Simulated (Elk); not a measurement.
## Dielectric function and optical constants of TiB

Aim: the dielectric function of TiB, and the optical constants that follow from it. The cell comes from an older database entry, whose edges can differ from later determinations, mostly by under a per cent.

Method: DFT, LDA, all-electron APW+lo, Dirac cores, scalar-relativistic bands, independent-particle optical response without local fields, in Elk 11.2.3 (patched build).

The database entry behind the starting cell is an old determination (1949), so it need not match the best structure at ambient conditions.

## 1. Set-up

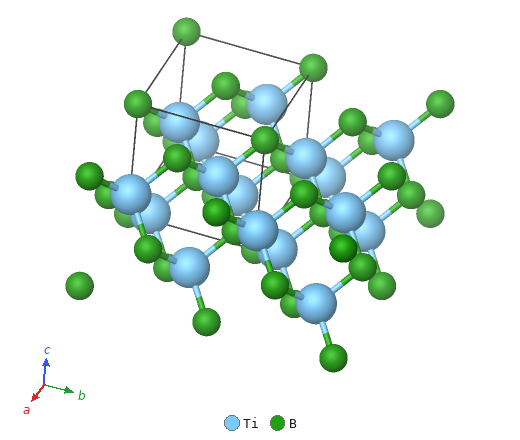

The starting structure, seen from a free direction (titanium blue, boron green). 2×2×1 cells are drawn. This picture shows the conventional cell, with its axes. Bonds to atoms that aren't drawn are left out. Some periodic images of atoms are drawn too.

## 2. Ground state

First the ground state: is it a metal or has it a gap?

This step: DFT, LDA, all-electron APW+lo, Dirac cores, scalar-relativistic bands, ground state (Elk 11.2.3 (patched build)).

File elk.in:

```
tasks
  0
  120

xctype
  3

nempty
  14

lorbcnd
  .true.

rgkmax
  7.0

swidth
  0.0018375

maxscl
  100

epsengy
  1e-05

sppath
  './'

avec
  0.000000000000 3.970314587839 3.970314587839
  3.970314587839 0.000000000000 3.970314587839
  3.970314587839 3.970314587839 0.000000000000

atoms
  2
  'Ti.in'
  1
  0.750000000000 0.750000000000 0.750000000000   0.000 0.000 0.000
  'B.in'
  1
  0.000000000000 0.000000000000 0.000000000000   0.000 0.000 0.000

ngridk
  10 10 10
```

Run with:

```bash
$ OMP_NUM_THREADS=2 elk
```

Numbers of over 12 decimals in the logs are rounded to 6 here.

The log of the run:

```text
┌─────────────────────────┐
│ Elk code version 11.2.3 │
└─────────────────────────┘

All units are atomic (Hartree, Bohr, etc.)

┌─────────────────────────────────────────────────┐
│ Ground-state run starting from atomic densities │
└─────────────────────────────────────────────────┘

Lattice vectors :
   0.000000000       3.970314588       3.970314588
   3.970314588       0.000000000       3.970314588
   3.970314588       3.970314588       0.000000000

Reciprocal lattice vectors :
 -0.7912704608      0.7912704608      0.7912704608
  0.7912704608     -0.7912704608      0.7912704608
  0.7912704608      0.7912704608     -0.7912704608

Unit cell volume      :    125.1712975
Brillouin zone volume :    1.981686045

Muffin-tin inner radius fraction :   0.1000000000E-01

Nuclei treated as point charges

Species : 1 (Ti)
 parameters loaded from : Ti.in
 name : titanium
 nuclear charge    :   -22.00000000
 electronic charge :    22.00000000
 atomic mass :    87256.20317
 muffin-tin radius :    1.936224739
 number of radial points in muffin-tin :    497
 inner part over the whole radius :   0.9699576150E-02
 number on inner part of muffin-tin    :    347
 approximate nuclear radius :   0.6805665174E-04
 number of mesh points to nuclear radius :    165
 atomic positions (lattice), magnetic fields (Cartesian) :
  1 :   0.00000000  0.00000000  0.00000000    0.00000000  0.00000000  0.00000000

Species : 2 (B)
 parameters loaded from : B.in
 name : boron
 nuclear charge    :   -5.000000000
 electronic charge :    5.000000000
 atomic mass :    19707.24742
 muffin-tin radius :    1.452168555
 number of radial points in muffin-tin :    297
 inner part over the whole radius :   0.9678160577E-02
 number on inner part of muffin-tin    :    201
 approximate nuclear radius :   0.4534157419E-04
 number of mesh points to nuclear radius :     82
 atomic positions (lattice), magnetic fields (Cartesian) :
  1 :   0.25000000  0.25000000  0.25000000    0.00000000  0.00000000  0.00000000

Total number of atoms per unit cell :    2
Total muffin-tin volume :    43.23319406
 ratio of muffin-tin to unit cell volume :   0.3453922339

Spin treatment :
 spin-unpolarised

Number of Bravais lattice symmetries :   48
Number of crystal symmetries         :   24
Crystal has no inversion symmetry
Complex Hermitian eigensolver will be used

k-point grid :     10    10    10
k-point offset :    0.000000000       0.000000000       0.000000000
k-point set is reduced with full crystal symmetry group
Total number of k-points :       73

Muffin-tin radius times maximum |G+k| :    7.000000000
 using average radius
Maximum |G+k| for APW functions       :    4.131751773
Maximum (1/2)|G+k|²                   :    8.535686356
Maximum |G| for potential and density :    12.00000000
Constant for pseudocharge density :    6
 order of it for each species :   13  13
 order of it for pair densities of each species (exact exchange by exxq0 0: 13) :   13   5
Radial integration step length :    1

G-vector grid sizes :     24    24    24
Number of G-vectors :     3695

Maximum angular momentum used for
 APW functions            :    8
 outer part of muffin-tin :    6
 inner part of muffin-tin :    2

Total nuclear charge    :   -27.00000000
Total core charge       :    12.00000000
Total valence charge    :    15.00000000
Total excess charge     :    0.000000000
Total electronic charge :    27.00000000

Effective Wigner radius, rₛ :    1.034389556

Number of empty states         :     28
Total number of valence states :     36
Total number of core states    :     12

Conduction state local-orbitals added automatically
Third-order local-orbitals added for an l without core states : F
Total number of local-orbitals :    115

Exchange-correlation functional :      3     0     0
 Perdew-Wang/Ceperley-Alder, Phys. Rev. B 45, 13244 (1992)
 gradient requirement :    0
 local density approximation (LDA)

Smearing type :    3
 Fermi-Dirac
Smearing width :   0.1837500000E-02
Effective electronic temperature (K) :    580.2366081

Mixing type :    3
 Broyden mixing, J. Phys. A: Math. Gen. 17, L317 (1984)

Kohn-Sham potential initialised from atomic data

┌──────────────────────────────┐
│ Self-consistent loop started │
└──────────────────────────────┘

┌─────────────────┐
│ Loop number : 1 │
└─────────────────┘

Energies :
 Fermi                       :     0.296674
 sum of occupied eigenvalues :     -505.90944510625
 electron kinetic            :      883.51914530104
 core electron kinetic       :      811.56635821050
 Coulomb                     :     -1715.9499244401
 Coulomb potential           :     -1331.4433881533
 nuclear-nuclear             :     -158.05558441432
 electron-nuclear            :     -1788.4540826614
 Hartree                     :      230.55974263567
 Madelung                    :     -1050.2282303634
 xc potential                :     -57.985202254004
 exchange                    :     -42.248793546712
 correlation                 :     -2.139741
 electron entropic           :    -0.48203160313575E-03
 total energy                :     -876.81979592425

Density of states at Fermi energy :    45.63984393
 (states/Hartree/unit cell)

Estimated indirect band gap :   0.1527282618E-02
 from k-point 64 to k-point 63
Estimated direct band gap   :   0.8187994163E-02
 at k-point 29

Charges :
 core                        :    12.00000000
 valence                     :    15.00000000
 interstitial                :    3.573231335
 muffin-tins (core leakage)
  species : 1 (Ti)
   atom 1                    :    19.51972372     ( -0.3221004375E-05)
  species : 2 (B)
   atom 1                    :    3.907044942     (  0.8320127044E-03)
 total in muffin-tins        :    23.42676867
 total calculated charge     :    26.99998559
 total charge                :    27.00000000
 error                       :   0.1441264294E-04

┌─────────────────┐
│ Loop number : 2 │
└─────────────────┘

Energies :
 Fermi                       :     0.297971
 sum of occupied eigenvalues :     -505.91190262116
 electron kinetic            :      883.44148680695
 core electron kinetic       :      811.51307557698
 Coulomb                     :     -1715.9996107869
 Coulomb potential           :     -1331.4089771248
 nuclear-nuclear             :     -158.05558441432
 electron-nuclear            :     -1788.5896164193
 Hartree                     :      230.64559004671
 Madelung                    :     -1050.2951222245
 xc potential                :     -57.944412303345
 exchange                    :     -42.252096147463
 correlation                 :     -2.139818
 electron entropic           :    -0.47700443553389E-03
 total energy                :     -876.95051525041

Density of states at Fermi energy :    45.05784778
 (states/Hartree/unit cell)

Estimated indirect band gap :   0.1424055411E-02
 from k-point 64 to k-point 63
Estimated direct band gap   :   0.8329591279E-02
 at k-point 46

Charges :
 core                        :    12.00000000
 valence                     :    15.00000000
 interstitial                :    3.572835197
 muffin-tins (core leakage)
  species : 1 (Ti)
   atom 1                    :    19.53001840     ( -0.3221131710E-05)
  species : 2 (B)
   atom 1                    :    3.897146403     (  0.8329986594E-03)
 total in muffin-tins        :    23.42716480
 total calculated charge     :    26.99998142
 total charge                :    27.00000000
 error                       :   0.1858181403E-04

RMS change in Kohn-Sham potential (target) :   0.2434311784     (  0.1000000000E-05)
Absolute change in total energy (target)   :   0.1307193262     (  0.1000000000E-04)

[... 12 loops left out ...]

┌──────────────────┐
│ Loop number : 15 │
└──────────────────┘

Energies :
 Fermi                       :     0.416358
 sum of occupied eigenvalues :     -503.58742083446
 electron kinetic            :      885.28107732226
 core electron kinetic       :      811.62792566084
 Coulomb                     :     -1717.2808891647
 Coulomb potential           :     -1330.0440044452
 nuclear-nuclear             :     -158.05558441432
 electron-nuclear            :     -1792.5797289909
 Hartree                     :      233.35442424055
 Madelung                    :     -1052.2588869421
 xc potential                :     -58.824493711487
 exchange                    :     -42.342385756237
 correlation                 :     -2.141586
 electron entropic           :    -0.15687282888701E-03
 total energy                :     -876.48394032136

Density of states at Fermi energy :    10.97294489
 (states/Hartree/unit cell)

Estimated indirect band gap :   0.7233522102E-02
 from k-point 28 to k-point 73
Estimated direct band gap   :   0.1965092730E-01
 at k-point 29

Charges :
 core                        :    12.00000000
 valence                     :    15.00000000
 interstitial                :    3.616098237
 muffin-tins (core leakage)
  species : 1 (Ti)
   atom 1                    :    19.88403047     ( -0.3224423461E-05)
  species : 2 (B)
   atom 1                    :    3.499871289     (  0.8609446809E-03)
 total in muffin-tins        :    23.38390176
 total calculated charge     :    26.99974461
 total charge                :    27.00000000
 error                       :   0.2553948458E-03

RMS change in Kohn-Sham potential (target) :   0.7986505819E-07 (  0.1000000000E-05)
Absolute change in total energy (target)   :   0.8111976399E-05 (  0.1000000000E-04)

Convergence targets achieved

┌──────────────────┐
│ Loop number : 16 │
└──────────────────┘

Energies :
 Fermi                       :     0.416358
 sum of occupied eigenvalues :     -503.58742166847
 electron kinetic            :      885.28107567444
 core electron kinetic       :      811.62792558211
 Coulomb                     :     -1717.2808881185
 Coulomb potential           :     -1330.0440034878
 nuclear-nuclear             :     -158.05558441432
 electron-nuclear            :     -1792.5797278365
 Hartree                     :      233.35442413226
 Madelung                    :     -1052.2588863747
 xc potential                :     -58.824493855118
 exchange                    :     -42.342385729793
 correlation                 :     -2.141586
 electron entropic           :    -0.15687292457369E-03
 total energy                :     -876.48394089754

Density of states at Fermi energy :    10.97294575
 (states/Hartree/unit cell)

Estimated indirect band gap :   0.7233527861E-02
 from k-point 28 to k-point 73
Estimated direct band gap   :   0.1965090285E-01
 at k-point 29

Charges :
 core                        :    12.00000000
 valence                     :    15.00000000
 interstitial                :    3.616098173
 muffin-tins (core leakage)
  species : 1 (Ti)
   atom 1                    :    19.88403064     ( -0.3224422533E-05)
  species : 2 (B)
   atom 1                    :    3.499871188     (  0.8609445840E-03)
 total in muffin-tins        :    23.38390183
 total calculated charge     :    26.99974461
 total charge                :    27.00000000
 error                       :   0.2553945083E-03

┌──────────────────────────────┐
│ Self-consistent loop stopped │
└──────────────────────────────┘

Warning : core states of species 2 leak from the muffin-tin :   0.8609445840E-03

Wrote STATE.OUT
```

Elapsed: 17 s, on 2 threads of Intel Xeon Platinum 8488C (Sapphire Rapids), shared host; peak memory 0.06 GiB; 32 s of CPU time.

Numbers from this step:

| Property | Result |
| --- | --- |
| total energy | -876.5 Ha |
| Fermi energy | 11.33 eV |
| DOS at the Fermi level | 0.4032 states/eV/cell |

There are states at the Fermi level within the smearing, so the occupations stay smeared and the carriers get a Drude term.

## 3. Independent particles

The spectrum is a sum over vertical transitions between filled and empty bands at the fixed density, so many empty bands are needed.

This step: DFT, LDA, all-electron APW+lo, Dirac cores, scalar-relativistic bands, independent-particle optical response without local fields (Elk 11.2.3 (patched build)).

elk.in: that of step 2 with these lines changed.

```diff
@@ -1,4 +1,9 @@
 tasks
-  0
-  120
+  121
+
+optcomp
+  1 1
+
+intraband
+  .true.
 
@@ -17,9 +22,7 @@
 swidth
-  0.0018375
+  0.0110248
 
-maxscl
-  100
-
-epsengy
-  1e-05
+wplot
+  400 100 0
+  0.0 1.10248
```

Run with:

```bash
$ OMP_NUM_THREADS=2 elk
```

The log of the run:

```text
┌─────────────────────────────────┐
│ Elk code version 11.2.3 started │
└─────────────────────────────────┘

┌────────────────────┐
│ Current task : 121 │
└────────────────────┘
Info(checkmt): changed muffin-tin radius of species 1 (Ti) from   2.4000 to   1.9362
Info(checkmt): changed muffin-tin radius of species 2 (B) from   1.8000 to   1.4522

Info(findsymcrys): atomic basis shift (lattice) :
  0.2500000000      0.2500000000      0.2500000000
See GEOMETRY.OUT for new atomic positions

Info(dielectric):
 dielectric tensor written to EPSILON_ij.OUT
 optical conductivity written to SIGMA_ij.OUT
 plasma frequency written to PLASMA_ij.OUT
 for components
  i = 1, j = 1

┌──────────────────┐
│ Elk code stopped │
└──────────────────┘
```

It took 2.1 s on 2 threads; peak memory 0.03 GiB; 4.2 s of CPU time.

Numbers from this step:

* centre of weight of the strongest loss peak in the window: 23.67 eV
* Drude plasma energy, first axis: 6.837 eV

The Im ε, E ∥ x has structure finer than the step of the table below, so its rows give means over 2.5 eV, whole bins alone (the curve runs from 0.3 to 29.9 eV). Peaks (eV: height): 4.95: 11.8.

Sum at mesh points, not converged in k. The Im ε, E ∥ x by photon energy; means over each step:

```
photon energy (eV)  Im ε, E ∥ x
               2.5         15.8
               5.0         10.1
               7.5         5.31
              10.0         2.78
              12.5         1.58
              15.0         2.36
              17.5         1.13
              20.0        0.864
              22.5        0.767
              25.0        0.384
              27.5        0.316
```

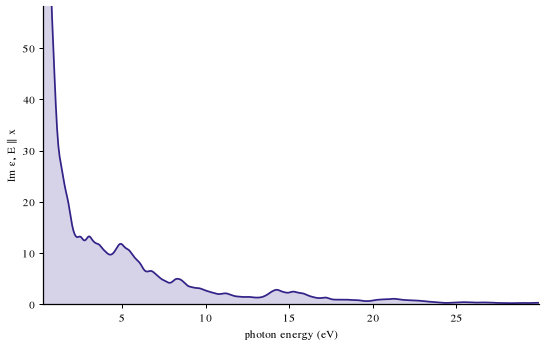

Im ε, E ∥ x, plotted against photon energy. Below 1 eV the curve runs off the scale.

Values under 1 per cm are given as 1; sum at mesh points, not converged in k. Absorption coefficient, E ∥ x against photon energy:

```
photon energy (eV)  absorption coefficient, E ∥ x (1/cm)
             2.475                                 6.9e5
             5.025                                 1.3e6
             7.500                                 1.5e6
             9.975                                 1.6e6
            12.525                                 1.2e6
            15.000                                 1.7e6
            17.475                                 1.7e6
            20.025                                 1.0e6
            22.500                                 1.4e6
            24.975                                 6.9e5
            27.525                                 5.1e5
```

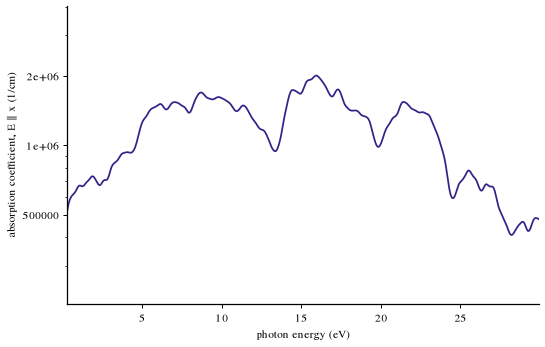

Absorption coefficient, E ∥ x, plotted against photon energy.

The reflectivity at normal incidence, E ∥ x has structure finer than the step of the table below, so its rows give means over 2 eV, whole bins alone (the curve runs from 0.3 to 29.9 eV). Peaks (eV: height): 6.2: 49.6, 8.8: 45.7, 16.3: 34.6, 23.2: 18.7.

Sum at mesh points, not converged in k. Reflectivity at normal incidence, E ∥ x against photon energy; means over each step:

```
photon energy (eV)  reflectivity at normal incidence, E ∥ x (%)
                 2                                         60.1
                 4                                         43.8
                 6                                         47.5
                 8                                         42.9
                10                                         40.7
                12                                         28.1
                14                                         17.5
                16                                         30.2
                18                                         25.7
                20                                         13.4
                22                                         16.2
                24                                         12.5
                26                                         4.22
                28                                         1.69
```

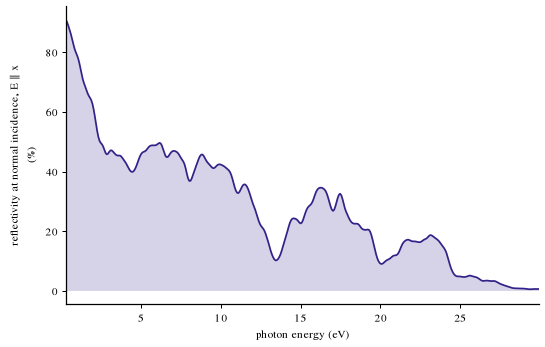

Reflectivity at normal incidence, E ∥ x against photon energy.

The loss function −Im 1/ε at q → 0, E ∥ x has structure finer than the step of the table below, so its rows give means over 2 eV, whole bins alone (the curve runs from 0.3 to 29.9 eV). Peaks (eV: height): 13.0: 0.738, 19.6: 1.51, 24.1: 2.28.

Sum at mesh points, not converged in k. Loss function −Im 1/ε at q → 0, E ∥ x against energy loss; means over each step:

```
energy loss (eV)  loss function −Im 1/ε at q → 0, E ∥ x
               2                                 0.0517
               4                                 0.0895
               6                                  0.110
               8                                  0.178
              10                                  0.280
              12                                  0.551
              14                                  0.458
              16                                  0.484
              18                                  0.920
              20                                   1.14
              22                                   1.15
              24                                   1.74
              26                                  0.984
              28                                  0.537
```

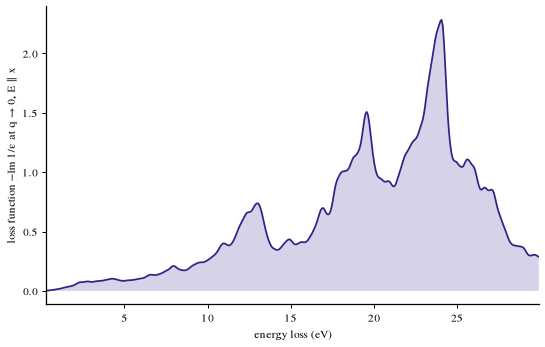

Loss function −Im 1/ε at q → 0, E ∥ x, plotted against energy loss.

From ε follow the optical constants at some laser and lamp lines:

```
wavelength (nm)     n      k  R (%)     1/α
           1550  3.75  7.773   81.9   16 nm
            633  2.26  3.682   62.6   14 nm
            532  2.31  2.848   51.5   15 nm
            405  2.57  2.577   47.0   13 nm
            365  2.43  2.483   45.8   12 nm
            248  2.37  2.475   45.8  8.0 nm
            193  1.46  2.220   46.8  6.9 nm
```

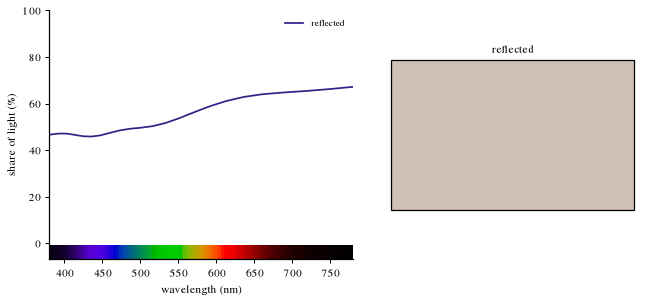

Light reflected across the visible range, with the colour that it makes of daylight (sRGB).

In reflection the computed colour is faintly orange: x = 0.336, y = 0.343, luminous reflectivity 55 %.

## 4. Outcome

```
Drude plasma energy, first axis                                       : 6.84 eV
centre of weight of the strongest loss peak in the window, first axis : 23.7 eV
```

What this shows: At this level (LDA, independent particles) TiB is a metal with a Drude plasma energy of 6.8 eV. The mesh is too coarse to trust the carriers' weight, the reflectivity or the colour to better than tens of per cent. Along x the bare Drude plasma energy is 6.8 eV; Re ε first rises through zero at 2.81 eV, far lower, because interband transitions screen the carriers. Im ε is 13 there, so the loss peak at that energy is weak. In reflection the computed colour is faintly orange: x = 0.336, y = 0.343, luminous reflectivity 55 %. The carriers' damping of 0.3 eV is typed, not computed; at 0.8 eV the carriers give 41 % of Im ε along the first axis; the rest comes from the sum over bands, which at low energy also holds close bands and the noise of the mesh. The sum runs over mesh points 0.26 Å⁻¹ apart with no interpolation, so peaks are partly noise of the mesh, and the Drude plasma energy, a sum over the Fermi surface, isn't converged. Besides steps told in other documents, this task had 2 runs with a known fault of program or setting; those not told in a step above aren't shown.

[Machine, clock and banner lines and Python warnings are left out of the logs.]

[Logs are printed without paths, hosts, clocks, repeated set-up lines and the standing remarks that a program may print on its own settings, such as how far it seeks lower states.]

[Hosts, paths, dates, database ids (printed as entryN), source tags and the programs' standing remarks are cut or masked in the printed files.]
